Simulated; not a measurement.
# AlAs (F-43m) under biaxial strain in the (001) plane, part 2 of 3

Aim: how do the optical modes of AlAs (F-43m) shift and split under this strain?

DFT LDA, scalar-relativistic, plane waves, PAW; PAW set soft_1.

So far. Step 3 (Tight relaxation): The forces vanish by symmetry and the pressure is 0.004 GPa, within the tolerances set. The cell now holds 22.29 Å³/atom.

## 4. Modes at rest

The modes at rest are the reference of the series, and the response to a field gives the dielectric tensor and the Born charges.

Input file input.yaml:

```yaml
crystal:
  lattice:
    - [0.0, 2.8144367136, 2.8144367136]
    - [2.8144367136, 0.0, 2.8144367136]
    - [2.8144367136, 2.8144367136, 0.0]
  atoms:
    - { symbol: Al, position: [0.0, 0.0, 0.0] }
    - { symbol: As, position: [0.75, 0.75, 0.75] }
kpoints:
  mp_grid: { grid: [12, 12, 12] }
hamiltonian:
  xc: lda
  pseudopotentials: { kind: paw, paw: { folder: soft_1 }, xc_functional: pbe }
scf:
  occupations: { method: fixed }
output:
  eigenvalues: true
phonons:
  method: dfpt
  dielectric: true
  rigid_motions: translations
```

Command:

```bash
$ dft run input.yaml --threads 4 --pin off --max-ram 10240MiB --backend cpu --events-out ev --progress --plain --runs-dir out
```

Numbers of over 12 decimals in the logs are rounded to 6 here.

The log of the run:

```text
[...]
Crystal: 2 atoms, lattice volume = 44.587 Å³
Basis set: ecut = 420 eV, 893 PW (Γ), exchange–correlation on 54×54×54 points (8 copies of the dense FFT grid, shifted against one another)
Bands: 13, of which v1, the nominal top of the filled ones, is band 9 counted from 1 (8 counted from 0)
Symmetry: 24 space group operations
k-points: 280 of 1728 (irreducible under 4 space group operations, time reversal used)
[...]
SCF iter   1: F=—  HF=-5287.760356 eV  |F-HF|=—  |Δ(HF+E_count)|=         —  Δρ=3.80e-2  dr2=7.68e-1  ethr=3.10e-3  ⟨swp⟩=4.6  Hψ=18741  notcnv=0  defer=493
[...]
SCF iter   8: F=-5287.495888 eV  HF=-5287.495888 eV  |F-HF|=1.82e-12  |Δ(HF+E_count)|=  3.64e-11  Δρ=1.14e-7  dr2=4.37e-12  ethr=1.00e-12  ⟨swp⟩=7.4  Hψ=21169  notcnv=0
SCF 1 converged in 8 iterations: F = -5287.495888 eV  dr2 = 4.37e-12
[...]
NSCF: frozen V_eff on 1 k-points
DFPT response loops at Γ: preconditioner auto → none (the input reference at scf.mixing.eps_inf says where Resta's filter doesn't serve); β = 0.50; Broyden in place of MSR1
── the response to a field inside a basis, on 12×12×12 k-points: an SCF that follows is theirs, and a resumed run solves both again ──
Bands: 10, of which v1, the nominal top of the filled ones, is band 9 counted from 1 (8 counted from 0)
k-points: 182 of 1728 (irreducible under 6 space group operations, time reversal used)
[...]
Eigensolver: Dense (182 Hₖ)
SCF iter   1: F=—  HF=-5287.494717 eV  |F-HF|=—  |Δ(HF+E_count)|=         —  Δρ=6.94e-5  dr2=8.05e-7  ethr=1.00e-1
[...]
SCF iter   3: F=-5287.494717 eV  HF=-5287.494717 eV  |F-HF|=3.27e-8  |Δ(HF+E_count)|=   4.75e-8  Δρ=8.22e-6  dr2=2.39e-8  ethr=1.57e-9
SCF 1 converged in 3 iterations: F = -5287.494717 eV  dr2 = 2.39e-8
[...]
WARN: field response: ε∞ stands inside a basis, on 12×12×12 points; the force constants stand on the 12×12×12 k-mesh, whose period is 13.70 times the interband length at k = (0.0000, 0.0000, 0.0000), direct gap 1.984 eV, under 14: take them and everything formed from them as unconverged, and compare with a denser kpoints.mp_grid
SCF converged after 8 iterations
Free energy (F): -5287.495888 eV
[...]
Internal energy: -5287.495888 eV  (E = F + TS)
E sigma→0 (E₀):  -5287.495888 eV
Fermi energy:    6.043987 eV
[...]
--- Band table (eV; the first three rows and the last of 280) ---
  k-point 0: bands = [... 5 lower, -5.9591, 6.0440, 6.0440, 6.0440, 8.0283, 10.3417, 10.3417, 10.3417]
  k-point 1: bands = [... 5 lower, -5.8896, 5.2413, 5.9668, 5.9668, 8.5724, 10.4488, 10.4804, 10.4804]
  k-point 2: bands = [... 5 lower, -5.6872, 3.9069, 5.7786, 5.7786, 8.8268, 10.7800, 10.7800, 11.2211]
  k-point 279: bands = [... 5 lower, -3.9289, 0.9115, 2.7916, 3.1605, 10.3060, 11.7052, 11.7311, 12.0527]
--- Phonons (Γ-DFPT): 2 representative perturbations + reference, on 280 of 1728 k-points (Σ response iterations 6) ---
  k mesh reduced under 4 symmetry operations, with k and −k counted as one. Each operation leaves every solved perturbation unchanged. A smaller set is not considered because the run solves the response to a homogeneous field
  ASR residual: 5.040e-5 → 0.000e0 eV/Å²; symmetrization residual: 7.396e-7 eV/Å²
  ASR residual per site (eV/Å²): 3.87e-5 5.04e-5
  Γ frequencies (cm⁻¹): 0.00 0.00 0.00 358.35 358.35 358.35
  ε∞ (high-frequency dielectric tensor):
        9.438332     0.000000    -0.000000
        0.000000     9.438332     0.000000
       -0.000000     0.000000     9.438332
  ε⁰ (static dielectric tensor: ions relaxed, cell fixed):
       11.437281     0.000000    -0.000000
        0.000000    11.437281     0.000000
       -0.000000     0.000000    11.437281
  ε⁰ − ε∞ (ionic part):
        1.998950     0.000000     0.000000
        0.000000     1.998950    -0.000000
        0.000000    -0.000000     1.998950
  softest optical mode at Γ: 358.35 cm⁻¹; the repairs (sum rule, projections) moved no ω² at Γ by more than (0.66 cm⁻¹)²
  Born effective charges Z* (e; rows j = field, columns β = displacement):
    site 0:
         2.14807    0.00000    0.00000
         0.00000    2.14807    0.00000
        -0.00000    0.00000    2.14807
    site 1:
        -2.14807   -0.00000   -0.00000
        -0.00000   -2.14807   -0.00000
         0.00000   -0.00000   -2.14807
  Z* charge neutrality: 3.174e-5 e pre-enforcement
  solved inside a basis spanned on kpoints, on 12×12×12 k-points, its susceptibility summed on 16×16×16: ε∞ is read to err by 2.7e-2, Z* by 1.6e-2 e (field_mesh: kpoints solves on kpoints); Z* is corrected for what the basis lacks
  optical modes at Γ without the LO–TO term, one row a degenerate level:
      ω (cm⁻¹)  modes    IR ((D/Å)²/amu)
        358.35      3            16.0988
  optical modes at Γ + LO–TO along q̂ = [1.0000, 0.0000, 0.0000]:
      ω (cm⁻¹)  modes    IR ((D/Å)²/amu)
        358.35      2            10.7326
        394.48      1             5.3663
  optical modes at Γ + LO–TO along q̂ = [0.0000, 1.0000, 0.0000]:
      ω (cm⁻¹)  modes    IR ((D/Å)²/amu)
        358.35      2            10.7326
        394.48      1             5.3663
  optical modes at Γ + LO–TO along q̂ = [0.0000, 0.0000, 1.0000]:
      ω (cm⁻¹)  modes    IR ((D/Å)²/amu)
        358.35      2            10.7326
        394.48      1             5.3663
```

It took 73 s on 4 threads of Intel Xeon at 2.50GHz (Skylake/Cascade Lake), shared host; peak memory 0.86 GiB; 4.1 min of CPU time.

The column dr2 measures how far the density is from self-consistency, as an energy; F and HF (Harris–Foulkes) agree once it is small.

Numbers from this step:

| Item | Value |
| --- | --- |
| sum-rule residual before enforcement | 5.04e-5 eV/Å² |
| miss of the charge sum rule | 3.17e-5 e |
| estimated error of the dielectric tensor | 0.02671 |
| estimated error of the Born charges | 0.01559 e |
| point group | -43m |
| highest optical mode at the zone centre (no LO-TO term) | 358.4 cm⁻¹ |
| lowest optical zone-centre mode | 358.4 cm⁻¹ |
| mean high-frequency dielectric constant | 9.438 |
| largest Born charge (third of the trace) | 2.148 e |
| mean static dielectric constant | 11.44 |
| top of the zone-centre spectrum with the field | 394.5 cm⁻¹ |

Without the LO-TO term. Patterns of degenerate modes are one choice out of their space. Modes at Γ, with each element's share of the kinetic energy:

| mode | frequency (cm⁻¹) | symmetry | Al % | As % |
| --- | --- | --- | --- | --- |
| 1 | 0.0 | acoustic | 26 | 74 |
| 2 | 0.0 | acoustic | 26 | 74 |
| 3 | 0.0 | acoustic | 26 | 74 |
| 4 | 358.4 | T2 | 74 | 26 |
| 5 | 358.4 | T2 | 74 | 26 |
| 6 | 358.4 | T2 | 74 | 26 |

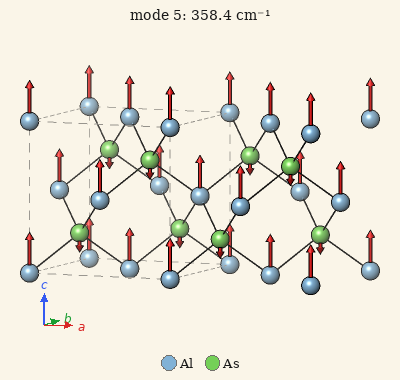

Displacement patterns of mode 5 at Γ; arrows are exaggerated. Bonds to atoms that aren't drawn are left out. 2×1×1 conventional cells are drawn. Some periodic images of atoms are drawn too.

Optical modes at the zone centre, without and with the macroscopic field of the longitudinal modes; each column is sorted by frequency, so a row need not hold one and the same mode. Modes with and without the field, by row:

| rank among optical modes | no field (cm⁻¹) | q along (1, 0, 0) (cm⁻¹) |
| --- | --- | --- |
| 1 | 358.4 | 358.4 |
| 2 | 358.4 | 358.4 |
| 3 | 358.4 | 394.5 |

Born charge (rows field, columns displacement) (e), principal values of the symmetric part by kind of site:

| atom | atoms with these values | low | middle | high | mean |
| --- | --- | --- | --- | --- | --- |
| Al1 | 1 | 2.15 | 2.15 | 2.15 | 2.15 |
| As2 | 1 | -2.15 | -2.15 | -2.15 | -2.15 |

In full for As2:

```
-2.15  0.00  0.00
 0.00 -2.15  0.00
 0.00  0.00 -2.15
```

High-frequency dielectric tensor:

```
9.44 0.00 0.00
0.00 9.44 0.00
0.00 0.00 9.44
```

Static dielectric tensor (ions relaxed, fixed cell):

```
11.44  0.00  0.00
 0.00 11.44  0.00
 0.00  0.00 11.44
```

Transverse modes. Lines of the infrared spectrum (strongest = 100):

| position (cm⁻¹) | label | relative intensity |
| --- | --- | --- |
| 358 | T2 | 100 |

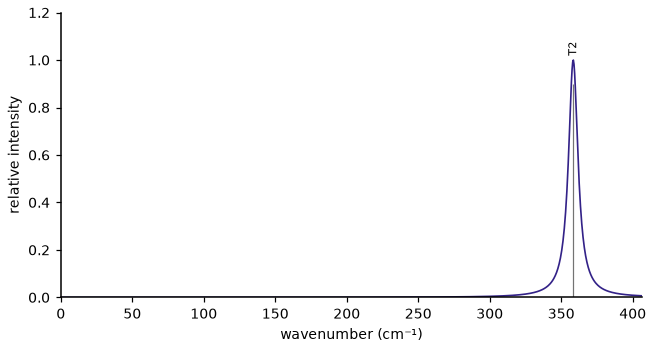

The infrared spectrum, broadened with Lorentzians of width 8 cm⁻¹; bars mark the lines.

Before it was imposed, the acoustic sum rule was missed by 5.0e-5 eV/Å² and the charge sum rule by 3.2e-5 e. Small misses are needed for a sound result but don't prove that mesh and cutoff are converged. The lowest optical mode is real, 358 cm⁻¹.

The log warns of the k mesh: “the force constants stand on the 12×12×12 k-mesh, whose period is 13.70 times the interband length at k = (0.0000, 0.0000, 0.0000), direct gap 1.984 eV, under 14: take them and everything formed from them as unconverged”. So the frequencies of this run count as unconverged too.

## 5. Relaxation of a member: biaxial strain of +4 % in the (001) plane

The cell takes a biaxial strain of +4 % in the (001) plane. The strained lengths are held, while the rest of the cell and the atoms relax.

input.yaml, the sections that differ from step 4:

```yaml
crystal:
  lattice:
    - [0.0, 2.927014182, 2.7254874981]
    - [2.927014182, 0.0, 2.7254874981]
    - [2.927014182, 2.927014182, 0.0]
  atoms:
    - { symbol: Al, position: [0.0, 0.0, 0.0] }
    - { symbol: As, position: [0.75, 0.75, 0.75] }
  conventional_axes: [[-1, 1, 1], [1, -1, 1], [1, 1, -1]]
scf:
  occupations: { method: gaussian, width: 0.02 }
output:
  forces: true
  stress: true
  eigenvalues: true
relax:
  adjacent_minimum: "off"
  f_tol: 0.001
  max_steps: 60
  cell: { stress_tol: 0.01, fix: [a, b, gamma] }
# kpoints, hamiltonian: as in step 4
# phonons: removed
```

The log of the run:

```text
[...]
Crystal: 2 atoms, lattice volume = 46.701 Å³
Basis set: ecut = 420 eV, 925 PW (Γ)
Bands: 13, of which v1, the nominal top of the filled ones, is band 9 counted from 1 (8 counted from 0)
Symmetry: 8 space group operations
[...]
k-points: 163 of 1728 (time reversal used)
[...]
k-point 162: bands = [... 5 lower, -4.0828, 0.6695, 3.2105, 3.2105, 6.8383, 7.3855, 15.6330, 15.6330]
--- Relaxed structure (3 steps of the walk, 3 accepted, 1 SCFs on fresh bases) ---
[...]
cell:  # Å, volume = 46.1611 Å³
    - [0, 2.927014182, 2.693995]
    - [2.927014182, 0, 2.693995]
    - [2.927014182, 2.927014182, 0]
  atoms:
    - { symbol: Al, position: [0, 0, 0] }
    - { symbol: As, position: [0.75, 0.75, 0.75] }
[key lines of the parts left out:]
SCF converged after 5 iterations
Free energy (F): -5287.450507 eV
Fermi energy:    6.378913 eV
P = ⅓ Tr σ = -2.6083 GPa (-26.083 kbar)
```

Elapsed: 24 s, on 4 threads; peak memory 0.48 GiB; 88 s of CPU time.

Step by step:

| step | energy less that of the first step (eV) | largest force component (eV/Å) | pressure (GPa) | volume (Å³) |
| --- | --- | --- | --- | --- |
| 1 | 0.0000 | 0.0000 | -3.29 | 46.70 |
| 2 | -0.0016 | 0.0000 | -2.75 | 46.27 |
| 3 | -0.0017 | 0.0000 | -2.61 | 46.16 |
| 4* | -0.0016 | 0.0000 | -2.61 | 46.16 |

Relaxation steps marked * repeat the geometry before them on a plane-wave basis chosen anew for their cell, so energy and pressure can jump there.

The run keeps the 8 symmetry operations that it works with, so distortions that break them were not tested.

| conventional cell, symmetrised | before | after | change |
| --- | --- | --- | --- |
| a (Å) | 4.139 | 4.139 | -0.0 % |
| b (Å) | 4.139 | 4.139 | -0.0 % |
| c (Å) | 5.451 | 5.388 | -1.2 % |
| volume (Å³/atom) | 23.35 | 23.08 | -1.2 % |

Final coordinates:

```
Al As
1.0
     0.00000    2.92701    2.69399
     2.92701    0.00000    2.69399
     2.92701    2.92701    0.00000
Al As
1 1
Direct
  0.00000 0.00000 0.00000
  0.75000 0.75000 0.75000
```

This step gave:

- pressure: -2.608 GPa
- gap on the k-mesh: 0.9188 eV
- volume per atom: 23.08 Å³

The forces vanish by symmetry.

The cell shrank by 1.2 % in volume.

## 6. Zone-centre modes of the member: biaxial strain of +4 % in the (001) plane

The zone-centre modes follow for biaxial strain of +4 % in the (001) plane, with the response to a field.

input.yaml, the sections that differ from step 5:

```yaml
crystal:
  lattice:
    - [0.0, 2.927014182, 2.6939945323]
    - [2.927014182, 0.0, 2.6939945323]
    - [2.927014182, 2.927014182, 0.0]
  atoms:
    - { symbol: Al, position: [0.0, 0.0, 0.0] }
    - { symbol: As, position: [0.75, 0.75, 0.75] }
scf:
  occupations: { method: fixed }
output:
  eigenvalues: true
phonons:
  method: dfpt
  dielectric: true
  rigid_motions: translations
# kpoints, hamiltonian: as in step 5
# relax: removed
```

The log of the run:

```text
[...]
Crystal: 2 atoms, lattice volume = 46.161 Å³
Basis set: ecut = 420 eV, 917 PW (Γ), exchange–correlation on 60×60×60 points (8 copies of the dense FFT grid, shifted against one another)
Bands: 13, of which v1, the nominal top of the filled ones, is band 9 counted from 1 (8 counted from 0)
Symmetry: 8 space group operations
k-points: 868 of 1728 (irreducible under 1 space group operation, time reversal used)
[...]
SCF iter   1: F=—  HF=-5287.698835 eV  |F-HF|=—  |Δ(HF+E_count)|=         —  Δρ=3.63e-2  dr2=7.43e-1  ethr=3.10e-3  ⟨swp⟩=4.7  Hψ=58291  notcnv=0  defer=1616
[...]
SCF iter   8: F=-5287.450507 eV  HF=-5287.450507 eV  |F-HF|=9.09e-13  |Δ(HF+E_count)|=  1.61e-10  Δρ=7.51e-8  dr2=1.01e-12  ethr=1.00e-12  ⟨swp⟩=7.4  Hψ=66392  notcnv=0
SCF 1 converged in 8 iterations: F = -5287.450507 eV  dr2 = 1.01e-12
[...]
Bands: 10, of which v1, the nominal top of the filled ones, is band 9 counted from 1 (8 counted from 0)
k-points: 468 of 1728 (irreducible under 2 space group operations, time reversal used)
[...]
Eigensolver: Dense (468 Hₖ)
SCF iter   1: F=—  HF=-5287.449694 eV  |F-HF|=—  |Δ(HF+E_count)|=         —  Δρ=7.43e-5  dr2=8.98e-7  ethr=1.00e-1
[...]
SCF iter   3: F=-5287.449694 eV  HF=-5287.449694 eV  |F-HF|=3.69e-8  |Δ(HF+E_count)|=   6.99e-8  Δρ=8.99e-6  dr2=2.92e-8  ethr=1.75e-9
SCF 1 converged in 3 iterations: F = -5287.449694 eV  dr2 = 2.92e-8
[...]
SCF converged after 8 iterations
Free energy (F): -5287.450507 eV
[...]
Internal energy: -5287.450507 eV  (E = F + TS)
E sigma→0 (E₀):  -5287.450507 eV
Fermi energy:    5.919490 eV
[...]
--- Band table (eV; the first three rows and the last of 868) ---
  k-point 0: bands = [... 5 lower, -6.1239, 5.5707, 5.5707, 5.9195, 7.3485, 9.8550, 9.9962, 9.9962]
  k-point 1: bands = [... 5 lower, -6.0572, 4.8491, 5.4785, 5.7621, 7.9349, 9.8790, 10.1202, 10.1816]
  k-point 2: bands = [... 5 lower, -5.8633, 3.5608, 5.2541, 5.6063, 8.2486, 10.2305, 10.3432, 10.8278]
  k-point 867: bands = [... 5 lower, -4.7563, 0.1848, 4.5759, 5.1755, 7.5159, 10.0070, 10.7969, 13.3145]
[...]
k mesh reduced under 1 symmetry operation, with k and −k counted as one. Each operation leaves every solved perturbation unchanged. A smaller set is not considered because the run solves the response to a homogeneous field
  ASR residual: 2.166e-5 → 0.000e0 eV/Å²; symmetrization residual: 1.449e-6 eV/Å²
  ASR residual per site (eV/Å²): 3.95e-6 2.17e-5
  Γ frequencies (cm⁻¹): 0.00 0.00 0.00 336.22 343.06 343.06
  ε∞ (high-frequency dielectric tensor):
       10.016248     0.000000    -0.000000
        0.000000    10.016248     0.000000
       -0.000000     0.000000     9.584009
  ε⁰ (static dielectric tensor: ions relaxed, cell fixed):
       12.481795     0.000000    -0.000000
        0.000000    12.481795     0.000000
       -0.000000     0.000000    11.382894
  ε⁰ − ε∞ (ionic part):
        2.465547    -0.000000    -0.000000
       -0.000000     2.465547     0.000000
       -0.000000     0.000000     1.798885
[...]
Born effective charges Z* (e; rows j = field, columns β = displacement):
    site 0:
         2.32376    0.00000    0.00000
        -0.00000    2.32376    0.00000
        -0.00000    0.00000    1.94535
    site 1:
        -2.32376    0.00000    0.00000
         0.00000   -2.32376    0.00000
         0.00000   -0.00000   -1.94535
  Z* charge neutrality: 1.300e-4 e pre-enforcement
[...]
optical modes at Γ without the LO–TO term, one row a degenerate level:
      ω (cm⁻¹)  modes    IR ((D/Å)²/amu)
        336.22      1             4.4012
        343.06      2            12.5600
  optical modes at Γ + LO–TO along q̂ = [1.0000, 0.0000, 0.0000]:
      ω (cm⁻¹)  modes    IR ((D/Å)²/amu)
        336.22      1             4.4012
        343.06      1             6.2800
        382.96      1             6.2800
  optical modes at Γ + LO–TO along q̂ = [0.0000, 1.0000, 0.0000]:
      ω (cm⁻¹)  modes    IR ((D/Å)²/amu)
        336.22      1             4.4012
        343.06      1             6.2800
        382.96      1             6.2800
  optical modes at Γ + LO–TO along q̂ = [0.0000, 0.0000, 1.0000]:
      ω (cm⁻¹)  modes    IR ((D/Å)²/amu)
        343.06      2            12.5600
        366.42      1             4.4012
```

It took 3.9 min on 4 threads; peak memory 2 GiB; 14 min of CPU time.

This step gave:

```yaml
sum_rule_residual_before_enforcement: 2.17e-5 eV/Å²
miss_of_the_charge_sum_rule: 1.30e-4 e
estimated_error_of_the_dielectric_tensor: 0.03185
estimated_error_of_the_born_charges: 0.01563 e
point_group: -42m
highest_optical_mode_at_the_zone_centre_no_lo_to_term: 343.1 cm⁻¹
lowest_optical_zone_centre_mode: 336.2 cm⁻¹
mean_high_frequency_dielectric_constant: 9.872
largest_born_charge_third_of_the_trace: 2.198 e
mean_static_dielectric_constant: 12.12
top_of_the_zone_centre_spectrum_with_the_field: 383.0 cm⁻¹
```

Without the LO-TO term. Patterns of degenerate modes are one choice out of their space. The modes at Γ (shares of kinetic energy by element, %):

| mode | frequency (cm⁻¹) | symmetry | Al % | As % |
| --- | --- | --- | --- | --- |
| 1 | 0.0 | acoustic | 26 | 74 |
| 2 | 0.0 | acoustic | 26 | 74 |
| 3 | 0.0 | acoustic | 26 | 74 |
| 4 | 336.2 | B2 | 74 | 26 |
| 5 | 343.1 | E | 74 | 26 |
| 6 | 343.1 | E | 74 | 26 |

Transverse modes. Lines of the infrared spectrum (strongest = 100):

| position (cm⁻¹) | label | relative intensity |
| --- | --- | --- |
| 336 | B2 | 35 |
| 343 | E | 100 |

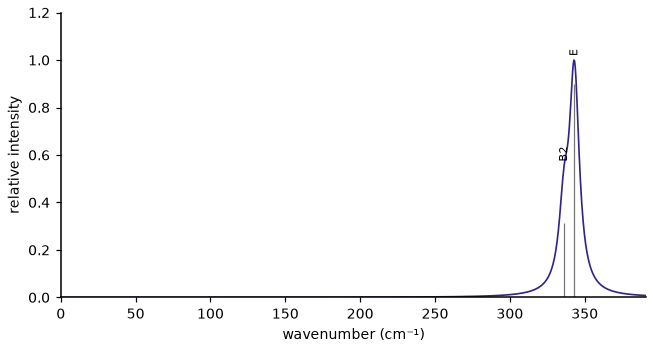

The infrared spectrum, broadened with Lorentzians of width 8 cm⁻¹; bars mark the lines.

Without the LO-TO term the lowest optical mode is real, 336 cm⁻¹, and the highest lies at 343.1 cm⁻¹.

The log warns of the k mesh: “the force constants stand on the 12×12×12 k-mesh, whose period is 12.50 times the interband length at k = (0.0000, 0.0000, 0.0000), direct gap 1.429 eV, under 14: take them and everything formed from them as unconverged”. So the frequencies of this run count as unconverged too.

(Part 2 of 3 ends here.)

[Logs are printed without paths, hosts, clocks, repeated set-up lines and the standing remarks that a program may print on its own settings, such as how far it seeks lower states.]

[Hosts, paths, dates, database ids (printed as entryN), source tags and the programs' standing remarks are cut or masked in the printed files.]
